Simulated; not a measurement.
**Run report: C$_{2}$H$_{8}$AlNO, geometry relaxation (part 1 of 3)**

The run: geometry relaxation of C$_{2}$H$_{8}$AlNO. Method and program: RKS PBE0-D4/def2-TZVP.

The geometry is a transition state displaced along its imaginary mode. The reaction was set up to form N2–H5 and Al1–C4 and to break Al1–N2 and C4–H5 (atoms counted from 1 in the order of the input); sticks are drawn by distance alone. Figures and captions count atoms from 1; the log counts them from 0 in places.

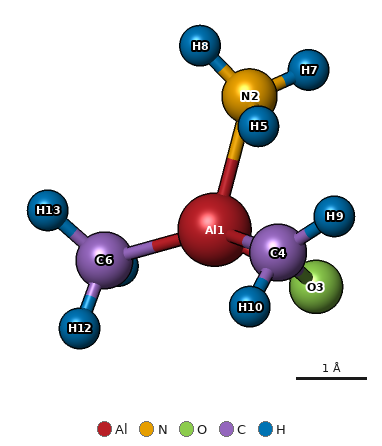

**Figure 1.** The starting structure (ball-and-stick view, seen at a tilt; atoms are numbered from 1 in the order of the input). Sticks mark near contacts.

**The input**
```yaml
crystal:
  periodic: [false, false, false]
  atoms:
    - {symbol: Al, position_ang: [-0.210176, 0.093562, -0.343265]}
    - {symbol: N, position_ang: [1.594166, -0.408178, 0.331915]}
    - {symbol: O, position_ang: [-0.785700, -1.383107, -1.003637]}
    - {symbol: C, position_ang: [-0.842628, -1.554636, 0.468764]}
    - {symbol: H, position_ang: [0.960136, -0.961219, 0.797629]}
    - {symbol: C, position_ang: [-0.630765, 1.967481, -0.610502]}
    - {symbol: H, position_ang: [2.250695, -0.921499, -0.246203]}
    - {symbol: H, position_ang: [2.105082, 0.198936, 0.967650]}
    - {symbol: H, position_ang: [-0.364572, -2.518288, 0.738722]}
    - {symbol: H, position_ang: [-1.844303, -1.548556, 0.880163]}
    - {symbol: H, position_ang: [-0.333474, 2.343268, -1.592189]}
    - {symbol: H, position_ang: [-1.717365, 2.075806, -0.535166]}
    - {symbol: H, position_ang: [-0.181196, 2.616330, 0.146120]}
basis:
  gaussian: {orbitals: def2-TZVP}
hamiltonian: {xc: pbe0, dispersion: d4}
relax: {f_tol: 0.005, max_steps: 200}
```

Machine: 8 threads of Oxide Virtual Turin-like, 27 GiB of memory available, shared host.

Run as:
```bash
dft run in.yaml --threads 8 --pin off --events-out ev --progress --plain --max-ram 19148MiB
```

**What the program printed**
```
Functional definition: PBE0
  name "PBE0"
  cite "Adamo & Barone, J. Chem. Phys. 110, 6158 (1999) doi:10.1063/1.478522"
  cite "Perdew, Burke & Ernzerhof, Phys. Rev. Lett. 77, 3865 (1996) doi:10.1103/PhysRevLett.77.3865"
  parent pbe
  parameter a = 0.25
  parameter kappa = 0.804
  parameter beta = 0.06672455060314922
  exchange = (1 - a)*pbe_x(kappa = kappa, mu = beta*pi^2/3) + a*exact_x
  correlation = pbe_c(beta = beta)
1297 factors; their error is unknown
mean field evaluation 1: about -12315.2427 eV, gradient 8.9e1 eV
mean field evaluation 2: about -12290.3723 eV, gradient 1.4e2 eV
mean field evaluation 4: about -12331.1543 eV, gradient 6.5e0 eV
mean field evaluation 8: about -12331.2378 eV, gradient 1.4e-1 eV
mean field evaluation 16: about -12331.2431 eV, gradient 2.0e-4 eV
mean field -12331.24310217 eV, -453.1648255880 hartree, gradient 1.6e-5 eV, S^2 0.000000; 0 other end points of the search recorded, 0 dependent functions left out
the calculation of the forces begins
reference -12331.24313834 eV, -453.1648269173 hartree; 24, 24 occupied and 185, 185 virtual orbitals, 1297 factors
relax step   1: F+E_penalty+E_count = -12331.44252377 eV  Δ(F+E_penalty+E_count) = +0.000e0 eV  max|allowed force component| = 3.092e0 eV/Å  Δτ_max = 0.0000 Å  (29 SCF iters, accepted)
these checks for a lower state are left out or cut short: starts, cluster_reference, orbital_swaps, neighbouring_geometries, increment
1297 factors; their error is unknown
mean field -12331.62311879 eV, -453.1787909413 hartree, gradient 2.1e-5 eV, S^2 0.000000; 0 other end points of the search recorded, 0 dependent functions left out
[... from here on the field's lines of each further geometry are left out, up to the last ...]
relax step   2: F+E_penalty+E_count = -12331.82097038 eV  Δ(F+E_penalty+E_count) = -3.784e-1 eV  max|allowed force component| = 5.177e-1 eV/Å  Δτ_max = 0.1991 Å  (30 SCF iters, accepted)
relax step   3: F+E_penalty+E_count = -12331.96549133 eV  Δ(F+E_penalty+E_count) = -1.445e-1 eV  max|allowed force component| = 6.323e-1 eV/Å  Δτ_max = 0.2000 Å  (30 SCF iters, accepted)
relax step   4: F+E_penalty+E_count = -12332.05005700 eV  Δ(F+E_penalty+E_count) = -8.457e-2 eV  max|allowed force component| = 8.605e-1 eV/Å  Δτ_max = 0.1948 Å  (31 SCF iters, accepted)
relax step   5: F+E_penalty+E_count = -12332.07417220 eV  Δ(F+E_penalty+E_count) = -2.412e-2 eV  max|allowed force component| = 6.772e-1 eV/Å  Δτ_max = 0.2000 Å  (36 SCF iters, accepted)
relax step   6: F+E_penalty+E_count = -12331.86092242 eV  Δ(F+E_penalty+E_count) = +2.132e-1 eV  max|allowed force component| = 1.494e0 eV/Å  Δτ_max = 0.1999 Å  (37 SCF iters, rejected (line search))
relax step   7: F+E_penalty+E_count = -12332.12174432 eV  Δ(F+E_penalty+E_count) = -4.757e-2 eV  max|allowed force component| = 1.946e-1 eV/Å  Δτ_max = 0.0975 Å  (32 SCF iters, accepted)
relax step   8: F+E_penalty+E_count = -12332.12404923 eV  Δ(F+E_penalty+E_count) = -2.305e-3 eV  max|allowed force component| = 9.692e-2 eV/Å  Δτ_max = 0.0279 Å  (31 SCF iters, accepted)
relax step   9: F+E_penalty+E_count = -12332.12546217 eV  Δ(F+E_penalty+E_count) = -1.413e-3 eV  max|allowed force component| = 5.765e-2 eV/Å  Δτ_max = 0.0510 Å  (30 SCF iters, accepted)
relax step  10: F+E_penalty+E_count = -12332.12628919 eV  Δ(F+E_penalty+E_count) = -8.270e-4 eV  max|allowed force component| = 4.281e-2 eV/Å  Δτ_max = 0.0342 Å  (31 SCF iters, accepted)
relax step  11: F+E_penalty+E_count = -12332.12686381 eV  Δ(F+E_penalty+E_count) = -5.746e-4 eV  max|allowed force component| = 6.011e-2 eV/Å  Δτ_max = 0.0560 Å  (30 SCF iters, accepted)
relax step  12: F+E_penalty+E_count = -12332.12735603 eV  Δ(F+E_penalty+E_count) = -4.922e-4 eV  max|allowed force component| = 7.086e-2 eV/Å  Δτ_max = 0.0372 Å  (32 SCF iters, accepted)
relax step  13: F+E_penalty+E_count = -12332.12787695 eV  Δ(F+E_penalty+E_count) = -5.209e-4 eV  max|allowed force component| = 1.398e-1 eV/Å  Δτ_max = 0.0712 Å  (30 SCF iters, accepted)
relax step  14: F+E_penalty+E_count = -12332.12874457 eV  Δ(F+E_penalty+E_count) = -8.676e-4 eV  max|allowed force component| = 8.672e-2 eV/Å  Δτ_max = 0.0240 Å  (32 SCF iters, accepted)
relax step  15: F+E_penalty+E_count = -12332.12985039 eV  Δ(F+E_penalty+E_count) = -1.106e-3 eV  max|allowed force component| = 5.952e-2 eV/Å  Δτ_max = 0.0555 Å  (30 SCF iters, accepted)
relax step  16: F+E_penalty+E_count = -12332.11165100 eV  Δ(F+E_penalty+E_count) = +1.820e-2 eV  max|allowed force component| = 7.276e-1 eV/Å  Δτ_max = 0.1902 Å  (29 SCF iters, rejected (line search))
relax step  17: F+E_penalty+E_count = -12332.13082006 eV  Δ(F+E_penalty+E_count) = -9.697e-4 eV  max|allowed force component| = 3.508e-2 eV/Å  Δτ_max = 0.0491 Å  (30 SCF iters, accepted)
relax step  18: F+E_penalty+E_count = -12332.13093678 eV  Δ(F+E_penalty+E_count) = -1.167e-4 eV  max|allowed force component| = 2.093e-1 eV/Å  Δτ_max = 0.0983 Å  (31 SCF iters, accepted)
relax step  19: F+E_penalty+E_count = -12332.13276643 eV  Δ(F+E_penalty+E_count) = -1.830e-3 eV  max|allowed force component| = 4.897e-2 eV/Å  Δτ_max = 0.0121 Å  (32 SCF iters, accepted)
relax step  20: F+E_penalty+E_count = -12332.13375282 eV  Δ(F+E_penalty+E_count) = -9.864e-4 eV  max|allowed force component| = 7.083e-2 eV/Å  Δτ_max = 0.0564 Å  (31 SCF iters, accepted)
relax step  21: F+E_penalty+E_count = -12332.13065160 eV  Δ(F+E_penalty+E_count) = +3.101e-3 eV  max|allowed force component| = 4.018e-1 eV/Å  Δτ_max = 0.1255 Å  (31 SCF iters, rejected (line search))
relax step  22: F+E_penalty+E_count = -12332.13432578 eV  Δ(F+E_penalty+E_count) = -5.730e-4 eV  max|allowed force component| = 3.776e-2 eV/Å  Δτ_max = 0.0627 Å  (31 SCF iters, accepted)
relax step  23: F+E_penalty+E_count = -12332.13537133 eV  Δ(F+E_penalty+E_count) = -1.046e-3 eV  max|allowed force component| = 1.784e-1 eV/Å  Δτ_max = 0.0936 Å  (30 SCF iters, accepted)
relax step  24: F+E_penalty+E_count = -12332.13677371 eV  Δ(F+E_penalty+E_count) = -1.402e-3 eV  max|allowed force component| = 6.717e-2 eV/Å  Δτ_max = 0.0151 Å  (32 SCF iters, accepted)
relax step  25: F+E_penalty+E_count = -12332.13762223 eV  Δ(F+E_penalty+E_count) = -8.485e-4 eV  max|allowed force component| = 2.904e-2 eV/Å  Δτ_max = 0.0473 Å  (30 SCF iters, accepted)
relax step  26: F+E_penalty+E_count = -12332.13510875 eV  Δ(F+E_penalty+E_count) = +2.513e-3 eV  max|allowed force component| = 3.183e-1 eV/Å  Δτ_max = 0.1263 Å  (31 SCF iters, rejected (line search))
relax step  27: F+E_penalty+E_count = -12332.13638757 eV  Δ(F+E_penalty+E_count) = +1.235e-3 eV  max|allowed force component| = 1.473e-1 eV/Å  Δτ_max = 0.0254 Å  (31 SCF iters, rejected (line search))
relax step  28: F+E_penalty+E_count = -12332.13784993 eV  Δ(F+E_penalty+E_count) = -2.277e-4 eV  max|allowed force component| = 8.268e-3 eV/Å  Δτ_max = 0.0124 Å  (31 SCF iters, accepted)
relax step  29: F+E_penalty+E_count = -12332.13828608 eV  Δ(F+E_penalty+E_count) = -4.361e-4 eV  max|allowed force component| = 9.781e-2 eV/Å  Δτ_max = 0.0735 Å  (31 SCF iters, accepted)
relax step  30: F+E_penalty+E_count = -12332.13869360 eV  Δ(F+E_penalty+E_count) = -4.075e-4 eV  max|allowed force component| = 1.639e-2 eV/Å  Δτ_max = 0.0107 Å  (32 SCF iters, accepted)
relax step  31: F+E_penalty+E_count = -12332.13884372 eV  Δ(F+E_penalty+E_count) = -1.501e-4 eV  max|allowed force component| = 1.580e-2 eV/Å  Δτ_max = 0.0252 Å  (31 SCF iters, accepted)
relax step  32: F+E_penalty+E_count = -12332.13893527 eV  Δ(F+E_penalty+E_count) = -9.155e-5 eV  max|allowed force component| = 2.342e-2 eV/Å  Δτ_max = 0.0314 Å  (31 SCF iters, accepted)
relax step  33: F+E_penalty+E_count = -12332.13896084 eV  Δ(F+E_penalty+E_count) = -2.557e-5 eV  max|allowed force component| = 7.222e-3 eV/Å  Δτ_max = 0.0067 Å  (33 SCF iters, accepted)
the calculation of the forces begins
reference -12331.94171954 eV, -453.1904993029 hartree; 24, 24 occupied and 185, 185 virtual orbitals, 1297 factors
relax step  34: F+E_penalty+E_count = -12332.13896379 eV  Δ(F+E_penalty+E_count) = -2.944e-6 eV  max|allowed force component| = 2.356e-3 eV/Å  Δτ_max = 0.0041 Å  (33 SCF iters, accepted)
1297 factors; their error is unknown
mean field evaluation 256: about -12331.9417 eV, gradient 1.5e-4 eV
```

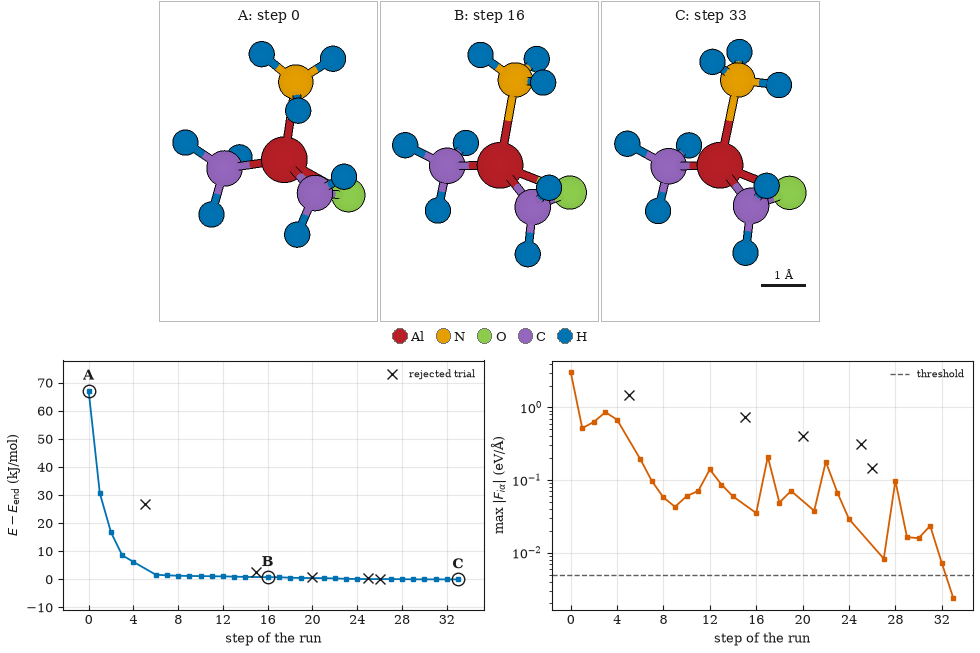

**Figure 2.** Frames of the relaxation (ball-and-stick view, seen at a tilt) above the curves, on which the letters mark them (the first geometry is step 0 here and step 1 in the log).

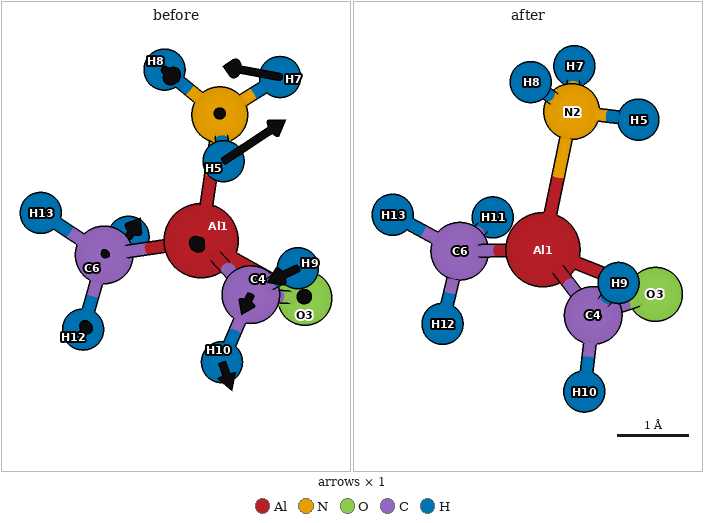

**Figure 3.** Before (left) and after (right) the relaxation, at one scale (ball-and-stick view, seen at a tilt). The black arrows give the displacements, at true length. Over 33 geometry steps the energy falls by 67.2 kJ/mol. The largest force component goes from 3.1 to 0.0024 eV/Å. The line search rejected the trial steps at points 5, 15, 20, 25, 26 (counted from 0) and went back. The largest move after the best rigid fit is that of H5, 1.17 Å. Largest moves by element: H 1.17 Å, C 0.35 Å, Al 0.34 Å, O 0.26 Å, N 0.16 Å. Distances before and after: N2–H5 0.962 → 1.019 Å, Al1–N2 1.991 → 2.038 Å, Al1–C4 1.943 → 1.896 Å, Al1–O3 1.717 → 1.744 Å. Among the angles that change: Al1–N2–H5 73.2° → 98.8°, N2–Al1–C4 86.5° → 103.3°, N2–Al1–C6 119.1° → 107.3°. (Atoms are counted from 1 in the order of the input.)

```
mean field -12331.94168328 eV, -453.1904979704 hartree, gradient 2.1e-5 eV, S^2 0.000000; 1 other end points of the search recorded, 0 dependent functions left out
the calculation of the forces begins
reference -12331.94171954 eV, -453.1904993029 hartree; 24, 24 occupied and 185, 185 virtual orbitals, 1297 factors
Total energy: -12332.13900005 eV, -453.1977492277 hartree
Atom 0 at    -0.354540     0.017470    -0.061280 Å, force    -0.001229     0.000186     0.001891 eV/Å
Atom 1 at     1.632222    -0.288007     0.272945 Å, force    -0.000627    -0.000300    -0.000392 eV/Å
Atom 2 at    -0.692082    -1.532772    -0.784943 Å, force     0.002356     0.001609    -0.001900 eV/Å
Atom 3 at    -1.157440    -1.561661     0.615187 Å, force    -0.001393    -0.000432    -0.000119 eV/Å
Atom 4 at     1.685286    -1.269652     0.006186 Å, force     0.000801    -0.001018    -0.000330 eV/Å
Atom 5 at    -0.568840     1.871317    -0.628001 Å, force     0.000532    -0.000232    -0.000096 eV/Å
Atom 6 at     2.278644     0.238361    -0.305593 Å, force     0.000716     0.000254    -0.000848 eV/Å
Atom 7 at     1.928496    -0.201993     1.238811 Å, force    -0.000985     0.000192     0.000211 eV/Å
Atom 8 at    -0.653857    -2.334301     1.206245 Å, force     0.000128     0.000020     0.001203 eV/Å
Atom 9 at    -2.239299    -1.699749     0.684689 Å, force    -0.000142    -0.000024     0.000827 eV/Å
Atom 10 at    -0.004712     2.085797    -1.541784 Å, force    -0.000128     0.000473    -0.000229 eV/Å
Atom 11 at    -1.618044     2.094659    -0.838818 Å, force    -0.000096    -0.000222    -0.000178 eV/Å
Atom 12 at    -0.235934     2.580431     0.136356 Å, force     0.000066    -0.000507    -0.000040 eV/Å
Dipole moment:     1.163189     0.469149     0.330119 e Å
```

**Trajectory as extended XYZ (Å, eV, eV/Å), 34 frames, from step=1 to step=34**
```
13
Properties=species:S:1:pos:R:3:forces:R:3 step=1 energy=-12331.44252
Al   -0.2102    0.0936   -0.3433   -0.3342   0.0537   0.0922
N     1.5942   -0.4082    0.3319    3.0920   2.7263  -2.0202
O    -0.7857   -1.3831   -1.0036   -0.1363  -0.0687  -0.1037
C    -0.8426   -1.5546    0.4688   -0.1985  -0.1231  -0.0459
H     0.9601   -0.9612    0.7976   -1.5991  -2.6730   2.2910
C    -0.6308    1.9675   -0.6105   -0.0008   0.0001   0.0135
H     2.2507   -0.9215   -0.2462   -0.1441  -0.0297   0.0197
H     2.1051    0.1989    0.9677   -0.1597  -0.1334  -0.1062
H    -0.3646   -2.5183    0.7387   -0.0219   0.4741   0.1128
H    -1.8443   -1.5486    0.8802   -0.5352  -0.2612  -0.2034
H    -0.3335    2.3433   -1.5922    0.0222  -0.0071  -0.0290
H    -1.7174    2.0758   -0.5352    0.0163   0.0478  -0.0128
H    -0.1812    2.6163    0.1461   -0.0006  -0.0060  -0.0079
13
Properties=species:S:1:pos:R:3:forces:R:3 step=2 energy=-12331.82097
Al   -0.2269    0.0822   -0.2899   -0.2974   0.0142   0.1724
N     1.6406   -0.3816    0.3090    0.2206   0.5172  -0.3823
O    -0.7587   -1.3957   -0.9915   -0.0250  -0.1800   0.0477
C    -0.9327   -1.5533    0.4785   -0.2293   0.1210  -0.1700
H     1.0614   -1.0315    0.8501    0.4479  -0.5177   0.4266
C    -0.6282    1.9581   -0.5959    0.0223   0.0035  -0.0308
H     2.2867   -0.8504   -0.3167   -0.1605  -0.0741   0.0248
H     2.1559    0.2383    0.9217   -0.0648  -0.0400   0.0488
H    -0.4004   -2.4591    0.8279   -0.1554   0.2705   0.0112
H    -1.9908   -1.6256    0.7696    0.1937  -0.1178  -0.1589
H    -0.3156    2.3163   -1.5809    0.0240  -0.0285   0.0022
H    -1.7135    2.0879   -0.5355    0.0213   0.0212   0.0002
H    -0.1778    2.6143    0.1535    0.0024   0.0106   0.0080
13
Properties=species:S:1:pos:R:3:forces:R:3 step=3 energy=-12331.96549
Al   -0.2621    0.0495   -0.2254   -0.1279  -0.1389  -0.0117
N     1.6509   -0.3274    0.2941   -0.1614  -0.0638   0.3063
O    -0.7100   -1.4439   -0.9838   -0.0812   0.1065   0.2229
C    -1.0104   -1.5703    0.4705   -0.0790  -0.2204  -0.1214
H     1.2448   -1.0364    0.9297    0.6323   0.0791  -0.2725
C    -0.6120    1.9270   -0.5676   -0.0416   0.0486  -0.0377
H     2.2587   -0.7504   -0.4009   -0.1566  -0.1086   0.0815
H     2.1862    0.3422    0.8376   -0.0800  -0.0470  -0.0257
H    -0.5492   -2.4879    0.8781    0.0586   0.3347   0.0255
H    -2.0847   -1.6365    0.6761   -0.0093  -0.0233  -0.1704
H    -0.2568    2.2536   -1.5494    0.0072  -0.0132   0.0002
H    -1.6933    2.0961   -0.5403    0.0326   0.0309  -0.0151
H    -0.1620    2.5841    0.1813    0.0062   0.0153   0.0181
```

The PBE0-D4/def2-TZVP run behind this (13 atoms in its input) took 63 s (wall time) on 8 threads of virtual AMD Turin. The machine was shared, and the program was a development build.
